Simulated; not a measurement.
**The GaP/InP superlattice along [001]: levels across the interface**

Aim: core levels and layer-resolved states across the GaP/InP superlattice along [001]. Spin–orbit coupling is left out of the bands throughout.

Main program and level: unnamed code; DFT, LDA, plane-wave PAW, scalar-relativistic; PAW set soft_1.

### Step 1. The structure

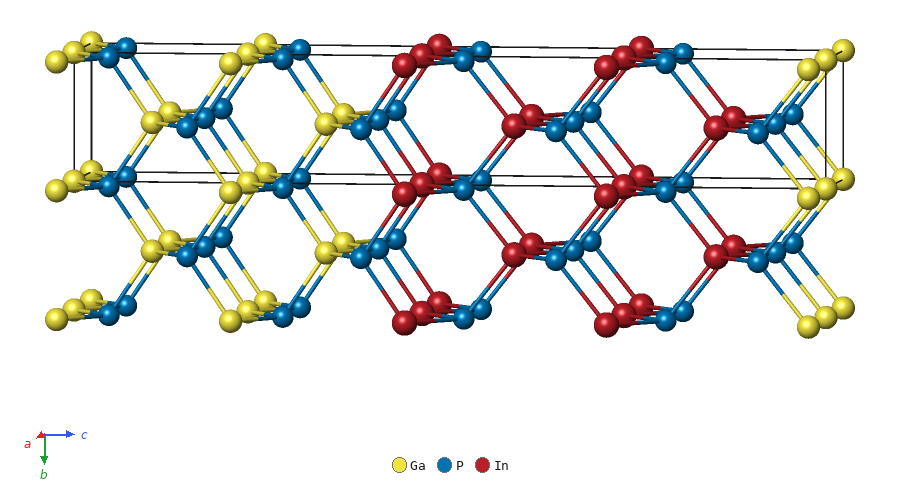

The cell as given, from the side, with the c axis across the page (gallium yellow, phosphorus blue, indium red). 2×2×1 cells are drawn. Some periodic images of atoms are drawn too.

The cell holds 16 atoms: 4 Ga, 8 P and 4 In. Its edges and angles: a = 3.927 Å, b = 3.927 Å, c = 23.075 Å, α = 90.0°, β = 90.0°, γ = 90.0°. It derives from GaP and InP. How the cell was made: superlattice; lower half GaP; upper half InP; 8 atomic planes a side; in-plane lattice 5.5531 Å as the cubic edge; in-plane lattice (Å): 5.5531. The structure's axis is c.

### Step 2. Relaxation

Atoms near a foreign or missing neighbour move off the ideal sites, so they are relaxed first.

input.yaml

```yaml
crystal:
  lattice:
    - [3.9266523443, 0.0, 0.0]
    - [0.0, 3.9266523443, 0.0]
    - [0.0, 0.0, 23.07455]
  atoms:
    - { symbol: Ga, position: [0.0, 0.0, 0.0] }
    - { symbol: P, position: [0.5, 0.0, 0.0578300823] }
    - { symbol: Ga, position: [0.5, 0.5, 0.1156601646] }
    - { symbol: P, position: [0.0, 0.5, 0.1734902468] }
    - { symbol: Ga, position: [0.0, 0.0, 0.2313203291] }
    - { symbol: P, position: [0.5, 0.0, 0.2891504114] }
    - { symbol: Ga, position: [0.5, 0.5, 0.3469804937] }
    - { symbol: P, position: [0.0, 0.5, 0.4048105759] }
    - { symbol: In, position: [0.0, 0.0, 0.4626406582] }
    - { symbol: P, position: [0.5, 0.0, 0.5298105759] }
    - { symbol: In, position: [0.5, 0.5, 0.5969804937] }
    - { symbol: P, position: [0.0, 0.5, 0.6641504114] }
    - { symbol: In, position: [0.0, 0.0, 0.7313203291] }
    - { symbol: P, position: [0.5, 0.0, 0.7984902468] }
    - { symbol: In, position: [0.5, 0.5, 0.8656601646] }
    - { symbol: P, position: [0.0, 0.5, 0.9328300823] }
kpoints:
  mp_grid: { grid: [6, 6, 1] }
scf:
  occupations: { method: fermi_dirac, width: 0.02 }
  n_extra_bands: 16
hamiltonian:
  xc: lda
  pseudopotentials: { kind: paw, paw: { folder: soft_1 }, xc_functional: pbe }
output:
  forces: true
relax:
  f_tol: 0.03
  max_steps: 40
  cell: { fix: [a, b, angles] }
```

Launch:

```bash
dft run input.yaml --threads 4 --pin off --max-ram 11264MiB --backend cpu --events-out ev --progress --plain --runs-dir out
```

Numbers of over 12 decimals in the logs are rounded to 6 here.

The program printed:

```text
scf.n_extra_bands = 16 over 72 filled bands (N_el = 144.0): the run solves 88 bands
Engine: dft, aarch64-unknown-linux-gnu
Pseudopotentials: kind: paw
Pseudopotential: Ga, paw, valence charge 13, recommended cutoff 420 eV (normal), soft_1/Ga.paw
Pseudopotential: P, paw, valence charge 5, recommended cutoff 420 eV (normal), soft_1/P.paw
Pseudopotential: In, paw, valence charge 13, recommended cutoff 420 eV (normal), soft_1/In.paw
Functional definition: SPW92
  exchange = slater_x
  correlation = pw_c
Crystal: 16 atoms, lattice volume = 355.777 Å³
Basis set: ecut = 420 eV, 7013 PW (Γ)
Bands: 88, of which v1, the nominal top of the filled ones, is band 72 counted from 1 (71 counted from 0)
Symmetry: 4 space group operations
Space group: Pmm2 (ITA 25), of the structure as read, at distance tolerance 7.1e-5 Å
k-points: 16 of 36
Non-local potential: Ga, projectors of the file, l = 0: 2, l = 1: 2, l = 2: 3, l = 3: 1
Non-local potential: P, projectors of the file, l = 0: 2, l = 1: 2, l = 2: 1
Non-local potential: In, projectors of the file, l = 0: 2, l = 1: 2, l = 2: 2, l = 3: 1
PAW form: soft (Blöchl's): semilocal exchange-correlation on the pseudo side does not see the compensation charge
PAW frozen core: Ga, regenerated for the run's functional, and the local potential with it (the file was generated under x = pbe(κ = 0.804, μ = 0.219515), c = pbe(β = 0.066725))
PAW frozen core: P, regenerated for the run's functional, and the local potential with it (the file was generated under x = pbe(κ = 0.804, μ = 0.219515), c = pbe(β = 0.066725))
PAW frozen core: In, regenerated for the run's functional, and the local potential with it (the file was generated under x = pbe(κ = 0.804, μ = 0.219515), c = pbe(β = 0.066725))
PAW one-centre angular grid: Ga, 590 points (default); XC on 64 Gauss nodes
PAW one-centre angular grid: P, 110 points (default); XC on 64 Gauss nodes
PAW one-centre angular grid: In, 590 points (default); XC on 64 Gauss nodes
Initial density: superposition of atomic densities (chi_scale 0.1, normalization cell, long waves kept (reshape's long-wave potential 0.77 eV rms))
Initial wavefunctions: pseudopotential atomic-orbital guess
Functional: x = slater, c = lda
SCF iter   1: F=—  HF=-42470.925076 eV  |F-HF|=—  |Δ(HF+E_count)|=         —  Δρ=3.83e-2  dr2=9.85e0  ethr=3.10e-3  ⟨swp⟩=8.5  Hψ=6186  notcnv=0  defer=24
preconditioner: auto → Resta (q_TF=auto, 2.347 Å⁻¹)  ε∞=4.2  [insulator: Δε(μ)=0.607 eV  Ē_g=13.302 eV  σ=0.020 eV  W_gap=1.00  n_scr=88 (ndim 8)  ℏωp=23.6 eV  f_vac=0.000  D(μ)=0.00/eV (n_scr^D=0)  ε∞_Penn≈4.2]
SCF iter   2: F=—  HF=-42469.230400 eV  |F-HF|=—  |Δ(HF+E_count)|=    1.69e0  Δρ=2.26e-2  dr2=2.66e0  ethr=3.10e-3  ⟨swp⟩=2.8  Hψ=2153  notcnv=0  defer=138
SCF iter   3: F=—  HF=-42468.705391 eV  |F-HF|=—  |Δ(HF+E_count)|=   5.25e-1  Δρ=4.61e-3  dr2=6.99e-2  ethr=1.85e-3  ⟨swp⟩=4.3  Hψ=3010  notcnv=0  defer=143
SCF iter   4: F=—  HF=-42468.655449 eV  |F-HF|=—  |Δ(HF+E_count)|=   4.99e-2  Δρ=2.26e-3  dr2=2.14e-2  ethr=4.85e-5  ⟨swp⟩=3.8  Hψ=2867  notcnv=0  defer=142
SCF iter   5: F=—  HF=-42468.648971 eV  |F-HF|=—  |Δ(HF+E_count)|=   6.48e-3  Δρ=6.75e-4  dr2=2.68e-3  ethr=1.48e-5  ⟨swp⟩=2.0  Hψ=2532  notcnv=0  defer=142
SCF iter   6: F=—  HF=-42468.649126 eV  |F-HF|=—  |Δ(HF+E_count)|=   1.55e-4  Δρ=2.43e-4  dr2=2.69e-4  ethr=1.86e-6  ⟨swp⟩=2.0  Hψ=2158  notcnv=0  defer=142
SCF iter   7: F=—  HF=-42468.649192 eV  |F-HF|=—  |Δ(HF+E_count)|=   6.62e-5  Δρ=5.04e-5  dr2=7.61e-6  ethr=1.87e-7  ⟨swp⟩=2.0  Hψ=2415  notcnv=0  defer=142
SCF iter   8: F=—  HF=-42468.649299 eV  |F-HF|=—  |Δ(HF+E_count)|=   1.07e-4  Δρ=2.56e-5  dr2=1.48e-6  ethr=5.29e-9  ⟨swp⟩=2.1  Hψ=2493  notcnv=0  defer=142
SCF iter   9: F=—  HF=-42468.649298 eV  |F-HF|=—  |Δ(HF+E_count)|=   1.22e-6  Δρ=7.18e-6  dr2=1.55e-7  ethr=1.03e-9  ⟨swp⟩=2.0  Hψ=2404  notcnv=0  defer=142
SCF iter  10: F=-42468.649298 eV  HF=-42468.649298 eV  |F-HF|=5.36e-9  |Δ(HF+E_count)|=   8.78e-8  Δρ=1.59e-6  dr2=1.40e-8  ethr=6.94e-11  ⟨swp⟩=4.8  Hψ=4896  notcnv=0
SCF 1 converged in 10 iterations: F = -42468.649298 eV  dr2 = 1.40e-8
  greatest PAW one-centre occupation: 0.995 electrons in one spin orbital (limit 2), on the Ga atom at site 0 (counted from 0), in its partial waves of l = 2
relax step   1: F+E_penalty+E_count = -42468.64929834 eV  Δ(F+E_penalty+E_count) = +0.000e0 eV  max|allowed force component| = 1.726e0 eV/Å  Δτ_max = 0.0000 Å  P = -0.236 GPa  Ω = 355.777 Å³  fix = [a, b, alpha, beta, gamma]  reactions: a +0.076, b +1.022 GPa  (10 SCF iters, dr2 threshold 1.00e-7 eV, accepted)
Crystal: 16 atoms, lattice volume = 349.548 Å³
Basis set: ecut = 420 eV, 6899 PW (Γ)
Initial density: handed on by an earlier stage of this run
Initial wavefunctions: those handed on with the density
iter 1 solved again at ethr=2.08e-4 eV; its pass at ethr=3.10e-3 eV (dr2=2.99e-1 eV) is discarded
SCF iter   1: F=—  HF=-42469.113549 eV  |F-HF|=—  |Δ(HF+E_count)|=         —  Δρ=1.28e-2  dr2=3.08e-1  ethr=2.08e-4  ⟨swp⟩=3.6  Hψ=7776  notcnv=0
preconditioner: auto → Resta (q_TF=auto, 2.353 Å⁻¹)  ε∞=4.0  [insulator: Δε(μ)=0.967 eV  Ē_g=13.655 eV  σ=0.020 eV  W_gap=1.00  n_scr=88 (ndim 8)  ℏωp=23.8 eV  f_vac=0.004  D(μ)=0.00/eV (n_scr^D=0)  ε∞_Penn≈4.0]
SCF iter   2: F=—  HF=-42469.060294 eV  |F-HF|=—  |Δ(HF+E_count)|=   5.33e-2  Δρ=6.51e-3  dr2=7.61e-2  ethr=2.08e-4  ⟨swp⟩=3.6  Hψ=1763  notcnv=0
SCF iter   3: F=—  HF=-42469.046138 eV  |F-HF|=—  |Δ(HF+E_count)|=   1.42e-2  Δρ=8.67e-4  dr2=2.88e-3  ethr=5.29e-5  ⟨swp⟩=4.3  Hψ=3233  notcnv=0  defer=1
SCF iter   4: F=—  HF=-42469.045923 eV  |F-HF|=—  |Δ(HF+E_count)|=   2.15e-4  Δρ=6.15e-4  dr2=8.00e-4  ethr=2.00e-6  ⟨swp⟩=3.0  Hψ=2840  notcnv=0
SCF iter   5: F=—  HF=-42469.045202 eV  |F-HF|=—  |Δ(HF+E_count)|=   7.21e-4  Δρ=1.17e-4  dr2=5.28e-5  ethr=5.56e-7  ⟨swp⟩=2.0  Hψ=2606  notcnv=0  defer=2
SCF iter   6: F=—  HF=-42469.045209 eV  |F-HF|=—  |Δ(HF+E_count)|=   6.38e-6  Δρ=3.33e-5  dr2=6.00e-6  ethr=3.67e-8  ⟨swp⟩=3.1  Hψ=2917  notcnv=0  defer=2
SCF iter   7: F=-42469.045209 eV  HF=-42469.045209 eV  |F-HF|=2.73e-8  |Δ(HF+E_count)|=   1.47e-7  Δρ=8.71e-6  dr2=2.68e-7  ethr=1.11e-9  ⟨swp⟩=5.5  Hψ=5096  notcnv=0
SCF 2 converged in 7 iterations: F = -42469.045209 eV  dr2 = 2.68e-7
  greatest PAW one-centre occupation: 0.995 electrons in one spin orbital (limit 2), on the Ga atom at site 6 (counted from 0), in its partial waves of l = 2
relax step   2: F+E_penalty+E_count = -42469.04520878 eV  Δ(F+E_penalty+E_count) = -3.959e-1 eV  max|allowed force component| = 2.190e-1 eV/Å  Δτ_max = 0.1395 Å  P = +0.822 GPa  Ω = 349.548 Å³  energy of the carried Pulay correction = +7.268e-4 eV  fix = [a, b, alpha, beta, gamma]  reactions: a +1.041, b +1.155 GPa  (7 SCF iters, dr2 threshold 1.60e-6 eV, accepted)
Crystal: 16 atoms, lattice volume = 350.273 Å³
Basis set: ecut = 420 eV, 6907 PW (Γ)
iter 1 solved again at ethr=4.89e-6 eV; its pass at ethr=3.10e-3 eV (dr2=7.04e-3 eV) is discarded
SCF iter   1: F=—  HF=-42469.056916 eV  |F-HF|=—  |Δ(HF+E_count)|=         —  Δρ=2.05e-3  dr2=7.74e-3  ethr=4.89e-6  ⟨swp⟩=4.4  Hψ=6822  notcnv=0  defer=1
preconditioner: auto → Resta (q_TF=auto, 2.353 Å⁻¹)  ε∞=4.1  [insulator: Δε(μ)=0.979 eV  Ē_g=13.624 eV  σ=0.020 eV  W_gap=1.00  n_scr=88 (ndim 8)  ℏωp=23.8 eV  f_vac=0.005  D(μ)=0.00/eV (n_scr^D=0)  ε∞_Penn≈4.1]
SCF iter   2: F=—  HF=-42469.055609 eV  |F-HF|=—  |Δ(HF+E_count)|=   1.31e-3  Δρ=1.03e-3  dr2=1.80e-3  ethr=4.89e-6  ⟨swp⟩=2.2  Hψ=1482  notcnv=0  defer=1
SCF iter   3: F=—  HF=-42469.055283 eV  |F-HF|=—  |Δ(HF+E_count)|=   3.26e-4  Δρ=1.25e-4  dr2=6.66e-5  ethr=1.25e-6  ⟨swp⟩=2.2  Hψ=2632  notcnv=0
SCF iter   4: F=—  HF=-42469.055407 eV  |F-HF|=—  |Δ(HF+E_count)|=   1.24e-4  Δρ=7.31e-5  dr2=1.23e-5  ethr=4.63e-8  ⟨swp⟩=2.0  Hψ=2559  notcnv=0
iter 5 did not close the SCF: its close was put off for the readings that it lacked (scf_convergence_deferred on its scf_iter line)
SCF iter   5: F=-42469.055394 eV  HF=-42469.055394 eV  |F-HF|=1.56e-7  |Δ(HF+E_count)|=   1.30e-5  Δρ=1.73e-5  dr2=9.94e-7  ethr=8.53e-9  ⟨swp⟩=2.0  Hψ=2547  notcnv=0
SCF iter   6: F=-42469.055394 eV  HF=-42469.055394 eV  |F-HF|=2.00e-8  |Δ(HF+E_count)|=   7.64e-8  Δρ=4.52e-6  dr2=9.03e-8  ethr=6.90e-10  ⟨swp⟩=3.6  Hψ=5508  notcnv=0
SCF 3 converged in 6 iterations: F = -42469.055394 eV  dr2 = 9.03e-8
relax step   3: F+E_penalty+E_count = -42469.05539390 eV  Δ(F+E_penalty+E_count) = -1.019e-2 eV  max|allowed force component| = 5.701e-3 eV/Å  Δτ_max = 0.0339 Å  P = +0.631 GPa  Ω = 350.273 Å³  energy of the carried Pulay correction = +6.415e-4 eV  fix = [a, b, alpha, beta, gamma]  reactions: a +0.945, b +0.952 GPa  (6 SCF iters, dr2 threshold 1.60e-6 eV, accepted)
Initial wavefunctions: pseudopotential atomic-orbital guess (no wavefunctions were taken with the density)
iter 1 solved again at ethr=9.68e-7 eV; its pass at ethr=3.10e-3 eV (dr2=1.39e-3 eV) is discarded
SCF iter   1: F=—  HF=-42469.054686 eV  |F-HF|=—  |Δ(HF+E_count)|=         —  Δρ=1.71e-5  dr2=3.10e-7  ethr=9.68e-7  ⟨swp⟩=4.1  Hψ=10628  notcnv=0
eigensolver tolerance schedule: the retry pair's looser diagonalisation over-reported the residual by 4501.54 of it (diagonalisation noise at an unbounded share of the residual, at the tolerance the schedule requests for it); recorded, not acted on — ethr = c·dr2/N_el stays at c = 1.0e-1
preconditioner: auto → Resta (q_TF=auto, 2.353 Å⁻¹)  ε∞=4.1  [insulator: Δε(μ)=0.982 eV  Ē_g=13.623 eV  σ=0.020 eV  W_gap=1.00  n_scr=88 (ndim 8)  ℏωp=23.8 eV  f_vac=0.005  D(μ)=0.00/eV (n_scr^D=0)  ε∞_Penn≈4.1]
SCF iter   2: F=—  HF=-42469.054797 eV  |F-HF|=—  |Δ(HF+E_count)|=   1.10e-4  Δρ=1.10e-5  dr2=1.54e-7  ethr=2.15e-10  ⟨swp⟩=4.3  Hψ=3903  notcnv=0
SCF iter   3: F=—  HF=-42469.054797 eV  |F-HF|=—  |Δ(HF+E_count)|=   1.26e-8  Δρ=1.74e-6  dr2=5.66e-9  ethr=1.07e-10  ⟨swp⟩=2.0  Hψ=2300  notcnv=0
SCF iter   4: F=—  HF=-42469.054797 eV  |F-HF|=—  |Δ(HF+E_count)|=   1.05e-8  Δρ=5.93e-7  dr2=1.39e-9  ethr=3.93e-12  ⟨swp⟩=2.0  Hψ=2560  notcnv=0
SCF iter   5: F=—  HF=-42469.054797 eV  |F-HF|=—  |Δ(HF+E_count)|=  4.37e-11  Δρ=2.85e-7  dr2=3.26e-10  ethr=1.00e-12  ⟨swp⟩=2.0  Hψ=2541  notcnv=0
SCF iter   6: F=-42469.054797 eV  HF=-42469.054797 eV  |F-HF|=1.46e-11  |Δ(HF+E_count)|=  2.33e-10  Δρ=6.21e-8  dr2=1.92e-11  ethr=1.00e-12  ⟨swp⟩=5.0  Hψ=5204  notcnv=0
SCF 4 converged in 6 iterations: F = -42469.054797 eV  dr2 = 1.92e-11
relax step   4: F+E_penalty+E_count = -42469.05479689 eV  Δ(F+E_penalty+E_count) = +5.970e-4 eV  max|allowed force component| = 5.700e-3 eV/Å  Δτ_max = 0.0000 Å  P = +0.630 GPa  Ω = 350.273 Å³  fix = [a, b, alpha, beta, gamma]  reactions: a +0.944, b +0.951 GPa  stress off target by 6.03e-3 GPa on what of the cell is left free  SCF on the basis re-selected at this cell (its energy is not comparable with the rows above)  (6 SCF iters)
basis re-selected at this cell: Δ(F+E_penalty+E_count) = +5.970e-4 eV, ΔP = -0.001 GPa vs the last step (what re-selecting the basis moved, of the pressure what is left beyond the Pulay correction that the steps carried, after the strain that the cell walked since its last selection, with what the two solves' SCF thresholds leave and, on support functions, any second-order correction that the steps lacked; it is no m [...]
SCF converged after 6 iterations
Free energy (F): -42469.054797 eV
Harris-Foulkes:  -42469.054797 eV  (|F-HF|=1.46e-11)
Internal energy: -42469.054797 eV  (E = F + TS)
E sigma→0 (E₀):  -42469.054797 eV
Fermi energy:    7.892871 eV
--- Per-component energies (eV) ---
  E_band       = -429.300870
  E_kinetic    = 1887.536350
  E_local      = -12585.987326  (includes V_loc(G=0)·N_el)
  E_nonlocal   = 1226.660545
  E_hartree    = 6476.215272
  E_xc         = -1401.018027
  E_vxc        = -1082.296115  (∫ρ·V_xc dr)
  E_paw        = -28177.701345  (= ΣΔE_a)
  E_vpaw       = -2827.644475  (= ΣTr[D̂ρ^β])
  E_aug_tail   = -0.000515  (compensation charges beyond the density's cutoff)
  E_ewald      = -9903.750627
  E_core_change = 8.990877  (= ΣΔE_core)
  E_smearing   = -0.000000  (= −TS)
  E_closure    = -0.000000  (closes the sum)
  Σ components = -42469.054797   (vs F -42469.054797, Δ=0.00e0)
--- Forces (eV/Å), atoms counted from 1 ---
  atom   1  Ga     0.00000000    -0.00000000    -0.00027702
  atom   2  P     -0.00000000     0.00000000     0.00565911
  atom   3  Ga    -0.00000000     0.00000000     0.00476201
  atom   4  P      0.00000000    -0.00000000    -0.00097979
  atom   5  Ga    -0.00000000     0.00000000     0.00370200
  atom   6  P     -0.00000000     0.00000000     0.00048656
  atom   7  Ga    -0.00000000     0.00000000     0.00299572
  atom   8  P      0.00000000    -0.00000000    -0.00395503
  atom   9  In     0.00000000    -0.00000000    -0.00207434
  atom  10  P      0.00000000    -0.00000000    -0.00119631
  atom  11  In    -0.00000000     0.00000000     0.00404848
  atom  12  P      0.00000000    -0.00000000    -0.00558800
  atom  13  In     0.00000000    -0.00000000    -0.00242082
  atom  14  P      0.00000000    -0.00000000    -0.00569962
  atom  15  In     0.00000000    -0.00000000    -0.00178058
  atom  16  P     -0.00000000     0.00000000     0.00231760
  max |Σ_I F_I| component: 2.01e-8 eV/Å
--- Stress (GPa, compression-positive) ---
        0.944134       0.000000      -0.000000
        0.000000       0.951352      -0.000000
       -0.000000      -0.000000      -0.006033
  P = ⅓ Tr σ = 0.6298 GPa (6.298 kbar)
--- Relaxed structure (3 steps of the walk, 3 accepted, 1 SCFs on fresh bases) ---
  F+E_penalty+E_count = -42469.05479689 eV   max|allowed force component| = 5.700e-3 eV/Å   (the final SCF, on the basis selected at the relaxed cell)
  cell:  # Å, volume = 350.2735 Å³
    - [3.9266523443, 0, 0]
    - [0, 3.9266523443, 0]
    - [0, 0, 22.717595]
  atoms:
    - { symbol: Ga, position: [-4.168722322417525e-18, 0, -0.00425981] }
    - { symbol: P, position: [0.5, 0, 0.053432] }
    - { symbol: Ga, position: [0.5, 0.5, 0.111061] }
    - { symbol: P, position: [-4.655658985092475e-18, 0.5, 0.168733] }
    - { symbol: Ga, position: [-4.822886309551901e-18, 0, 0.226392] }
    - { symbol: P, position: [0.5, 0, 0.284062] }
    - { symbol: Ga, position: [0.5, 0.5, 0.341824] }
    - { symbol: P, position: [-5.727620714834951e-18, 0.5, 0.398958] }
    - { symbol: In, position: [4.133939377212033e-18, 0, 0.466865] }
    - { symbol: P, position: [0.5, 0, 0.534162] }
    - { symbol: In, position: [0.5, 0.5, 0.601526] }
    - { symbol: P, position: [4.66677008075593e-18, 0.5, 0.668919] }
    - { symbol: In, position: [4.84807550099902e-18, 0, 0.736274] }
    - { symbol: P, position: [0.5, 0, 0.803624] }
    - { symbol: In, position: [0.5, 0.5, 0.870861] }
    - { symbol: P, position: [5.737716157356704e-18, 0.5, 0.938693] }
```

Wall time 53 s (4 threads of Arm Neoverse V1, shared host); peak memory 1.1 GiB.

The steps of the relaxation:

```
step  energy less that of the first step (eV)  largest force component (eV/Å)  pressure (GPa)  volume (Å³)
   1                                   0.0000                          1.7262           -0.24       355.78
   2                                  -0.3959                          0.2190            0.82       349.55
   3                                  -0.4061                          0.0057            0.63       350.27
  4*                                  -0.4055                          0.0057            0.63       350.27
```

Relaxation steps marked * repeat the geometry before them on a plane-wave basis chosen anew for their cell, so energy and pressure can jump there.

Forces are held to the 4 operations that the run works with; a distortion that breaks them can't arise in this run.

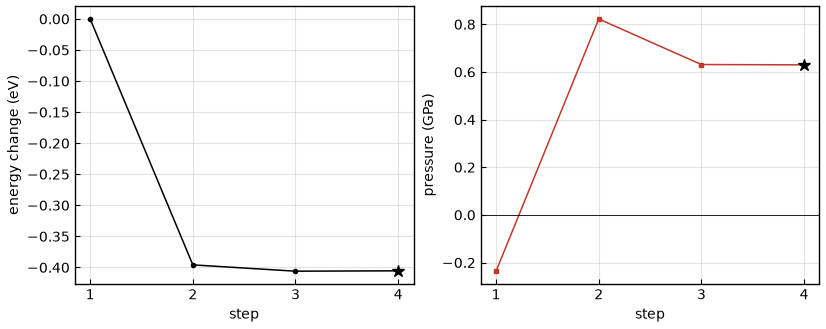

Energy and pressure along the relaxation. Stars mark steps on a basis chosen anew.

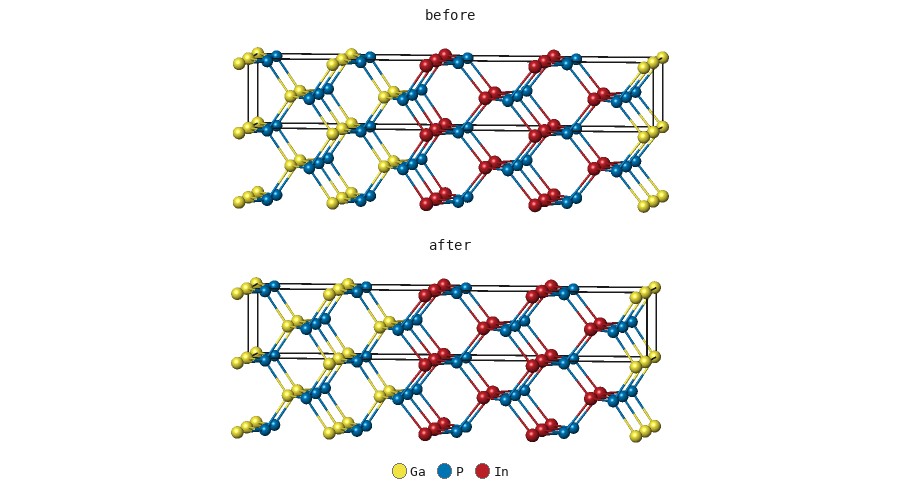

Before and after, at one scale.

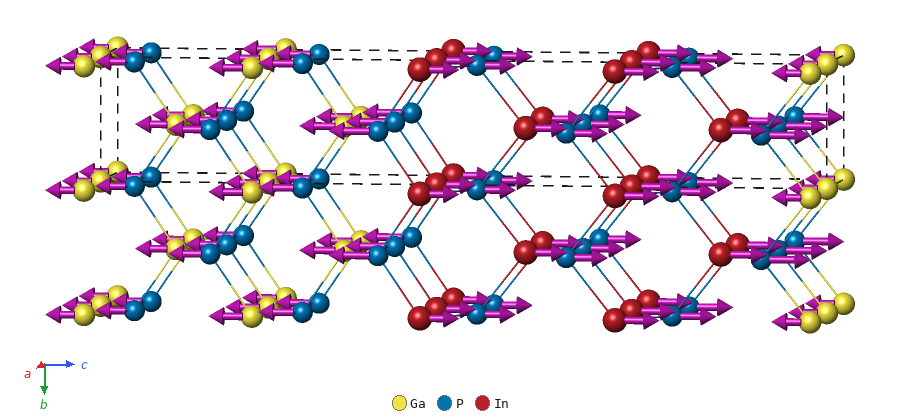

Displacements in the relaxation, exaggerated, measured against the changing cell; the longest in the cell stands for 0.13 Å. 2×2×1 cells are drawn. Some periodic images of atoms are drawn too.

```
     cell as run  before   after  change
           a (Å)   3.927   3.927  +0.0 %
           b (Å)   3.927   3.927  +0.0 %
           c (Å)  23.075  22.718  -1.5 %
volume (Å³/atom)   22.24   21.89  -1.5 %
```

The atoms that moved most (Å, as changes of fractional coordinates times the final cell):

```
atom     dx     dy      dz  length
 P16  0.000  0.000   0.133   0.133
  P8  0.000  0.000  -0.133   0.133
In15  0.000  0.000   0.118   0.118
 Ga7  0.000  0.000  -0.117   0.117
 P14  0.000  0.000   0.117   0.117
  P6  0.000  0.000  -0.116   0.116
In13  0.000  0.000   0.113   0.113
 Ga5  0.000  0.000  -0.112   0.112
```

Numbers from this step:

- free energy: -42469.0548 eV
- Fermi energy: 7.893 eV
- gap by band count: 0.9822 eV
- symmetry operations: 4
- pressure: 0.6298 GPa

The relaxation ends with a largest force component of 0.0057 eV/Å.

(Part 1 of 4 ends here.)

[Logs are printed without paths, hosts, clocks, repeated set-up lines and the standing remarks that a program may print on its own settings, such as how far it seeks lower states.]

[Hosts, paths, dates, database ids (printed as entryN), source tags and the programs' standing remarks are cut or masked in the printed files.]

[Maps of the electrostatic potential energy from the program leave out the sawtooth potential of an applied field or a dipole correction, so their vacuum need not be flat; work functions include it.]
